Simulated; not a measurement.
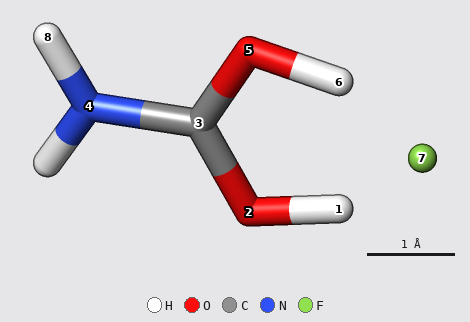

Fig. 1: The structure as given in the input (stick view, seen at a tilt; atoms are numbered from 1 in the order of the input). Bond lengths as drawn: C–N 1.33 Å, C–O 1.27 Å, H–N 1.01 Å and H–O 1.11 Å.

# Geometry relaxation, with input and output: CH$_{4}$FNO$_{2}$

The run: geometry relaxation of CH$_{4}$FNO$_{2}$. Method and program: RKS PBE0-D4/def2-SVP.

The input holds or restrains some coordinates. Figures and captions count atoms from 1; the log counts them from 0 in places.

### The input
```yaml
crystal:
  periodic: [false, false, false]
  atoms:
    - {symbol: H, position_ang: [-0.191900, 0.343000, -1.636200]}
    - {symbol: O, position_ang: [-0.289500, -0.553900, -0.994400]}
    - {symbol: C, position_ang: [-0.007900, -0.171000, 0.187300]}
    - {symbol: N, position_ang: [-0.049300, -1.069500, 1.171900]}
    - {symbol: O, position_ang: [0.311300, 1.028100, 0.474700]}
    - {symbol: H, position_ang: [0.281000, 1.588200, -0.480000]}
    - {symbol: F, position_ang: [0.075900, 1.645500, -1.803100]}
    - {symbol: H, position_ang: [0.169200, -0.789100, 2.112000]}
    - {symbol: H, position_ang: [-0.298800, -2.021400, 0.967600]}
basis:
  gaussian: {orbitals: def2-SVP}
hamiltonian: {xc: pbe0, dispersion: d4}
relax: {f_tol: 0.04, max_steps: 150, escape_saddle: false, constraints: [{distance: [4, 5]}, {distance: [0, 6]}, {distance: [0, 1]}, {distance: [5, 6]}]}
```

Run on 4 threads of Arm Neoverse V1, 23 GiB of memory available, shared host.

Run as:
```bash
dft run in.yaml --threads 4 --pin off --events-out ev --progress --plain --max-ram 9574MiB
```

### What the program printed
```
Functional definition: PBE0
  name "PBE0"
  cite "Adamo & Barone, J. Chem. Phys. 110, 6158 (1999) doi:10.1063/1.478522"
  cite "Perdew, Burke & Ernzerhof, Phys. Rev. Lett. 77, 3865 (1996) doi:10.1103/PhysRevLett.77.3865"
  parent pbe
  parameter a = 0.25
  parameter kappa = 0.804
  parameter beta = 0.06672455060314922
  exchange = (1 - a)*pbe_x(kappa = kappa, mu = beta*pi^2/3) + a*exact_x
  correlation = pbe_c(beta = beta)
980 factors; integrals over basis functions are off by at most 3.4e-4 eV
mean field evaluation 1: about -9381.3136 eV, gradient 6.1e1 eV
mean field evaluation 2: about -9378.9733 eV, gradient 7.2e1 eV
mean field evaluation 4: about -9387.3307 eV, gradient 1.2e0 eV
mean field evaluation 8: about -9387.3842 eV, gradient 1.7e-2 eV
mean field evaluation 16: about -9387.3842 eV, gradient 3.2e-6 eV
mean field -9387.38421602 eV, -344.9800069412 hartree, gradient 3.2e-6 eV, S^2 0.000000; 0 other end points of the search recorded, 0 dependent functions left out
the calculation of the forces begins
reference -9387.38423368 eV, -344.9800075900 hartree; 21, 21 occupied and 69, 69 virtual orbitals, 980 factors
relax step   1: F+E_penalty+E_count = -9387.48701726 eV  Δ(F+E_penalty+E_count) = +0.000e0 eV  max|allowed force component| = 2.766e-1 eV/Å  Δτ_max = 0.0000 Å  (26 SCF iters, accepted)
  distance O 4 - H 5 held at 1.107286 Å   reaction = +3.5774e-1 eV/Å
  distance H 0 - F 6 held at 1.340179 Å   reaction = +7.9976e-1 eV/Å
  distance H 0 - O 1 held at 1.107187 Å   reaction = +3.5584e-1 eV/Å
  distance H 5 - F 6 held at 1.340128 Å   reaction = +8.0077e-1 eV/Å
these checks for a lower state are left out or cut short: starts, cluster_reference, orbital_swaps, neighbouring_geometries, increment
980 factors; integrals over basis functions are off by at most 3.5e-4 eV
mean field -9387.39418419 eV, -344.9803732648 hartree, gradient 1.8e-5 eV, S^2 0.000000; 0 other end points of the search recorded, 0 dependent functions left out
the calculation of the forces begins
reference -9387.39420175 eV, -344.9803739099 hartree; 21, 21 occupied and 69, 69 virtual orbitals, 980 factors
relax step   2: F+E_penalty+E_count = -9387.49688939 eV  Δ(F+E_penalty+E_count) = -9.872e-3 eV  max|allowed force component| = 1.109e-1 eV/Å  Δτ_max = 0.0192 Å  (30 SCF iters, accepted)
  distance O 4 - H 5 held at 1.107286 Å   reaction = +3.7470e-1 eV/Å
  distance H 0 - F 6 held at 1.340179 Å   reaction = +8.4634e-1 eV/Å
  distance H 0 - O 1 held at 1.107187 Å   reaction = +3.7317e-1 eV/Å
  distance H 5 - F 6 held at 1.340128 Å   reaction = +8.4728e-1 eV/Å
these checks for a lower state are left out or cut short: starts, cluster_reference, orbital_swaps, neighbouring_geometries, increment
980 factors; integrals over basis functions are off by at most 3.5e-4 eV
mean field -9387.39525442 eV, -344.9804125950 hartree, gradient 1.4e-5 eV, S^2 0.000000; 0 other end points of the search recorded, 0 dependent functions left out
the calculation of the forces begins
reference -9387.39527194 eV, -344.9804132387 hartree; 21, 21 occupied and 69, 69 virtual orbitals, 980 factors
relax step   3: F+E_penalty+E_count = -9387.49791824 eV  Δ(F+E_penalty+E_count) = -1.029e-3 eV  max|allowed force component| = 9.439e-3 eV/Å  Δτ_max = 0.0078 Å  (24 SCF iters, accepted)
  distance O 4 - H 5 held at 1.107286 Å   reaction = +3.7261e-1 eV/Å
  distance H 0 - F 6 held at 1.340179 Å   reaction = +8.6060e-1 eV/Å
  distance H 0 - O 1 held at 1.107187 Å   reaction = +3.7135e-1 eV/Å
  distance H 5 - F 6 held at 1.340128 Å   reaction = +8.6153e-1 eV/Å
980 factors; integrals over basis functions are off by at most 3.5e-4 eV
mean field evaluation 32: about -9381.3638 eV, gradient 6.0e1 eV
```

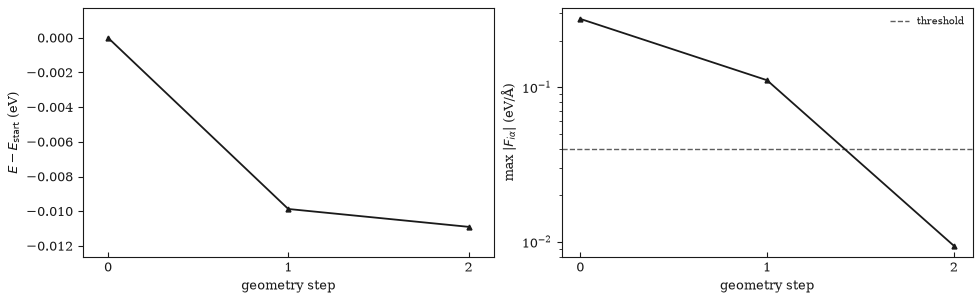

Fig. 2: Progress of the restrained relaxation, step by step (the first geometry is step 0 here and step 1 in the log).

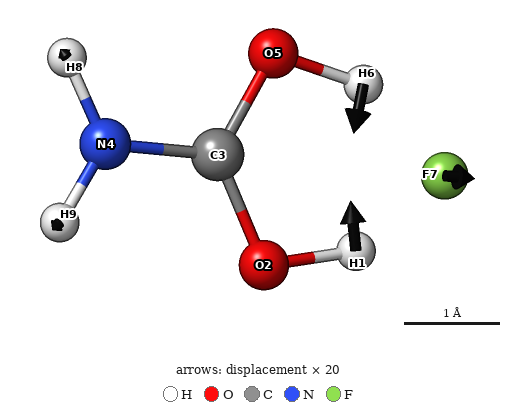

Fig. 3: The starting structure with the displacements as black arrows, magnified 20 times (ball-and-stick view, seen at a tilt). The two geometries are laid on each other by the best rigid fit. The largest moves after the best rigid fit, 0.027 Å, are those of H1 and H6. Largest moves by element: H 0.027 Å, F 0.018 Å, N 0.003 Å, O 0.002 Å, C 0.002 Å. Distances before and after: N4–H8 1.005 → 1.010 Å. Over 2 geometry steps the energy falls by 0.011 eV. Largest force component left free by the constraints: 0.28 eV/Å at the start, 0.0094 eV/Å at the end. (Atoms are counted from 1 in the order of the input.)

```
mean field -9387.39525442 eV, -344.9804125950 hartree, gradient 1.4e-5 eV, S^2 0.000000; 1 other end points of the search recorded, 0 dependent functions left out
the calculation of the forces begins
reference -9387.39527194 eV, -344.9804132387 hartree; 21, 21 occupied and 69, 69 virtual orbitals, 980 factors
Total energy: -9387.49793576 eV, -344.9841860644 hartree
Atom 0 at    -0.184918     0.358743    -1.615427 Å, force     0.132748     0.528153     0.078900 eV/Å
Atom 1 at    -0.289605    -0.553128    -0.996238 Å, force     0.034929     0.304882    -0.208578 eV/Å
Atom 2 at    -0.007922    -0.172279     0.188754 Å, force    -0.000760    -0.008056     0.009439 eV/Å
Atom 3 at    -0.049392    -1.071254     1.173797 Å, force     0.000432     0.008202    -0.009284 eV/Å
Atom 4 at     0.311590     1.029906     0.473778 Å, force    -0.012263     0.181311    -0.324958 eV/Å
Atom 5 at     0.273694     1.566384    -0.494126 Å, force    -0.114109    -0.122143    -0.524247 eV/Å
Atom 6 at     0.076452     1.657716    -1.816509 Å, force    -0.041047    -0.893011     0.979409 eV/Å
Atom 7 at     0.170228    -0.788844     2.117941 Å, force     0.000694     0.002088     0.001236 eV/Å
Atom 8 at    -0.300127    -2.027344     0.967829 Å, force    -0.000623    -0.001425    -0.001917 eV/Å
Dipole moment:    -0.036985    -0.801803     0.878561 e Å
```

### Trajectory as extended XYZ (Å, eV, eV/Å), 3 frames, from step=1 to step=3
```
9
Properties=species:S:1:pos:R:3:forces:R:3 step=1 energy=-9387.48702
H    -0.1919    0.3430   -1.6362    0.2034   0.6251   0.3753
O    -0.2895   -0.5539   -0.9944   -0.0431   0.1046  -0.4071
C    -0.0079   -0.1710    0.1873    0.0027   0.0536  -0.0561
N    -0.0493   -1.0695    1.1719    0.0041   0.0917  -0.1009
O     0.3113    1.0281    0.4747    0.0665   0.3944  -0.1407
H     0.2810    1.5882   -0.4800   -0.1946  -0.4233  -0.5969
F     0.0759    1.6455   -1.8031   -0.0325  -0.7098   0.7784
H     0.1692   -0.7891    2.1120    0.0496   0.0714   0.2027
H    -0.2988   -2.0214    0.9676   -0.0561  -0.2077  -0.0548
9
Properties=species:S:1:pos:R:3:forces:R:3 step=2 energy=-9387.49689
H    -0.1869    0.3542   -1.6215    0.1542   0.5583   0.1672
O    -0.2894   -0.5530   -0.9951   -0.0004   0.2290  -0.3171
C    -0.0079   -0.1717    0.1881   -0.0006  -0.0234   0.0271
N    -0.0494   -1.0707    1.1732    0.0007   0.0205  -0.0233
O     0.3113    1.0288    0.4737    0.0243   0.2950  -0.2579
H     0.2758    1.5727   -0.4901   -0.1383  -0.2121  -0.5472
F     0.0763    1.6543   -1.8128   -0.0387  -0.8416   0.9230
H     0.1700   -0.7888    2.1165    0.0108   0.0173   0.0419
H    -0.2998   -2.0259    0.9677   -0.0120  -0.0431  -0.0137
9
Properties=species:S:1:pos:R:3:forces:R:3 step=3 energy=-9387.49792
H    -0.1849    0.3587   -1.6154    0.1327   0.5282   0.0789
O    -0.2896   -0.5531   -0.9962    0.0349   0.3049  -0.2086
C    -0.0079   -0.1723    0.1888   -0.0008  -0.0081   0.0094
N    -0.0494   -1.0713    1.1738    0.0004   0.0082  -0.0093
O     0.3116    1.0299    0.4738   -0.0123   0.1813  -0.3250
H     0.2737    1.5664   -0.4941   -0.1141  -0.1221  -0.5242
F     0.0765    1.6577   -1.8165   -0.0410  -0.8930   0.9794
H     0.1702   -0.7888    2.1179    0.0007   0.0021   0.0012
H    -0.3001   -2.0273    0.9678   -0.0006  -0.0014  -0.0019
```

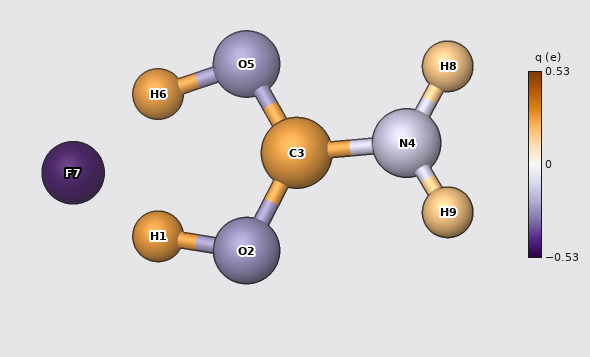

Fig. 4: Mulliken charges, as the colour of each atom (ball-and-stick view, seen at an oblique angle; atoms are numbered from 1 in the order of the input; Mulliken charges depend strongly on the basis). By element: H +0.17 to +0.29, O −0.26, C +0.27, N −0.14 and F −0.51 e.

### Results in brief

| quantity | value |
| --- | --- |
| outcome | converged under the restraints of the input |
| total energy | −9387.4979 eV |
| mean-field energy | −9387.3953 eV |
| dispersion energy | −0.1027 eV |
| SCF solution under orbital rotations | stable |
| largest force (length of the vector) at the end, held atoms and coordinates included | 1.326 eV/Å |
| dipole moment | 5.72 D |
| wall time | 5.5 s (CPU time 17 s) |
| peak memory | 0.18 GiB |
